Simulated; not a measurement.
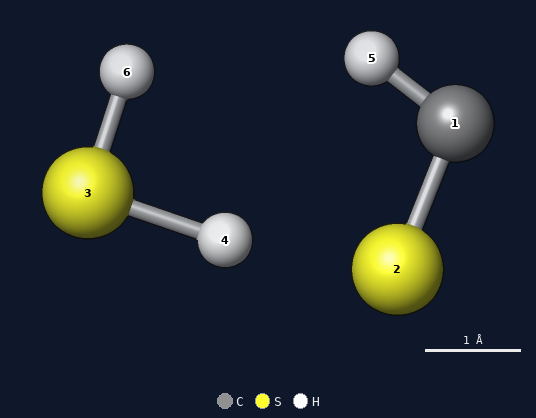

Figure 1. The input geometry (ball-and-stick view, seen on its broad side; atoms are numbered from 1 in the order of the input).

Run report: CH3S2 (charge −1), single-point calculation

- system: CH3S2, charge −1
- method: RKS r2SCAN-D4/def2-TZVPPD

The geometry comes from this level: PBE0-D4/def2-TZVPD.

The input
```yaml
crystal:
  periodic: [false, false, false]
  atoms:
    - {symbol: C, position_ang: [-1.392255, -0.257435, -0.730891]}
    - {symbol: S, position_ang: [-0.628082, 1.187531, -0.993018]}
    - {symbol: S, position_ang: [1.450215, 1.077266, 1.643277]}
    - {symbol: H, position_ang: [0.560431, 1.248331, 0.413334]}
    - {symbol: H, position_ang: [-0.935292, -0.691817, 0.191004]}
    - {symbol: H, position_ang: [0.885267, -0.107175, 1.922734]}
basis:
  gaussian: {orbitals: "def2-TZVPPD.json"}
total_charge: -1
hamiltonian: {xc: r2scan, dispersion: d4}
```

Machine: 2 threads of Arm Neoverse V2, 95 GiB of memory available, shared host.

Launch command:
```bash
dft run in.yaml --threads 2 --pin off --events-out ev --progress --plain --max-ram 4352MiB
```

What the program printed
```
Functional definition: r2SCAN
  name "r2SCAN"
  cite "Furness, Kaplan, Ning, Perdew & Sun, J. Phys. Chem. Lett. 11, 8208 (2020) doi:10.1021/acs.jpclett.0c02405"
  cite "Furness, Kaplan, Ning, Perdew & Sun, J. Phys. Chem. Lett. 11, 9248 (2020) doi:10.1021/acs.jpclett.0c03077"
  parent r2scan
  parameter k0 = 0.174
  parameter k1 = 0.065
  parameter a1 = 4.9479
  exchange = r2scan_x(k0 = k0, k1 = k1, a1 = a1)
  correlation = r2scan_c
987 factors; their error is unknown
mean field evaluation 1: about -22749.3676 eV, gradient 4.4e1 eV
mean field evaluation 2: about -22699.3387 eV, gradient 1.0e2 eV
mean field evaluation 4: about -22754.0050 eV, gradient 1.3e1 eV
mean field evaluation 8: about -22754.4968 eV, gradient 9.0e-2 eV
mean field evaluation 16: about -22754.4614 eV, gradient 1.6e-4 eV
mean field -22754.46141327 eV, -836.2110334096 hartree, gradient 2.4e-5 eV, S^2 0.000000; 0 other end points of the search recorded, 0 dependent functions left out
reference -22754.46143335 eV, -836.2110341478 hartree; 21, 21 occupied and 169, 169 virtual orbitals, 987 factors
Total energy: -22754.49277877 eV, -836.2121860707 hartree
```

Key numbers

| quantity | value |
| --- | --- |
| outcome | converged |
| total energy | −22754.4928 eV |
| mean-field energy | −22754.4614 eV |
| dispersion energy | −0.0313 eV |
| SCF solution under orbital rotations | stable |
| wall time | 4 s (CPU time 7.5 s) |
| peak memory | 0.23 GiB |
